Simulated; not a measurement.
HBr: single-point calculation

The run: single-point calculation of HBr. Method and program: RKS PBE-D4/def2-TZVPPD.

The geometry is one partner of a complex, in the basis of both. The input adds 3 ghost centres (basis functions without nuclei or electrons, not drawn) at the places of a partner molecule, so the energy is that in the basis of the pair. The geometry comes from this level: PBE0-D4/def2-TZVP.

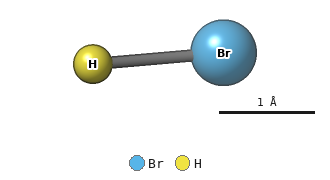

The structure as given in the input (ball-and-stick view, seen at a tilt).

Results in brief

```json
{"quantity": "outcome", "value": "converged"}
{"quantity": "total energy", "value": "−70052.1738 eV"}
{"quantity": "mean-field energy", "value": "−70052.1670 eV"}
{"quantity": "dispersion energy", "value": "−0.0068 eV"}
{"quantity": "SCF solution under orbital rotations", "value": "stable"}
{"quantity": "hardware", "value": "4 threads of AMD EPYC, 149 GiB of memory available, shared host"}
{"quantity": "wall time", "value": "0.6 s (CPU time 1.9 s)"}
{"quantity": "peak memory", "value": "0.46 GiB"}
```

Input file
```yaml
crystal:
  periodic: [false, false, false]
  atoms:
    - {symbol: Br, position_ang: [0.133732, -0.065009, -3.037968]}
    - {symbol: H, position_ang: [0.521221, 0.046575, -1.673548]}
basis:
  gaussian:
    orbitals: "def2-TZVPPD.json"
    ghost_atoms:
      - {symbol: O, position_ang: [0.609144, 0.129581, 0.591401]}
      - {symbol: C, position_ang: [-0.133671, 0.018734, 1.469058]}
      - {symbol: S, position_ang: [-1.130426, -0.129881, 2.651056]}
hamiltonian: {xc: pbe, dispersion: d4}
```

Run as:
```bash
dft run in.yaml --threads 4 --pin off --events-out ev --progress --plain --max-ram 9574MiB
```

The program's output
```
Functional definition: PBE
  name "PBE"
  cite "Perdew, Burke & Ernzerhof, Phys. Rev. Lett. 77, 3865 (1996) doi:10.1103/PhysRevLett.77.3865"
  parent pbe
  parameter kappa = 0.804
  parameter beta = 0.06672455060314922
  exchange = pbe_x(kappa = kappa, mu = beta*pi^2/3)
  correlation = pbe_c(beta = beta)
1132 factors; their error is unknown
mean field evaluation 1: about -70051.9754 eV, gradient 1.0e1 eV
mean field evaluation 2: about -70052.0570 eV, gradient 6.6e0 eV
mean field evaluation 4: about -70052.1718 eV, gradient 2.1e-1 eV
mean field evaluation 8: about -70052.1713 eV, gradient 6.4e-3 eV
mean field evaluation 16: about -70052.1670 eV, gradient 7.5e-5 eV
mean field -70052.16695626 eV, -2574.3696525785 hartree, gradient 7.5e-5 eV, S^2 0.000000; 0 other end points of the search recorded, 0 dependent functions left out
reference -70052.16700102 eV, -2574.3696542234 hartree; 18, 18 occupied and 184, 184 virtual orbitals, 1132 factors
Total energy: -70052.17378695 eV, -2574.3699036015 hartree
```
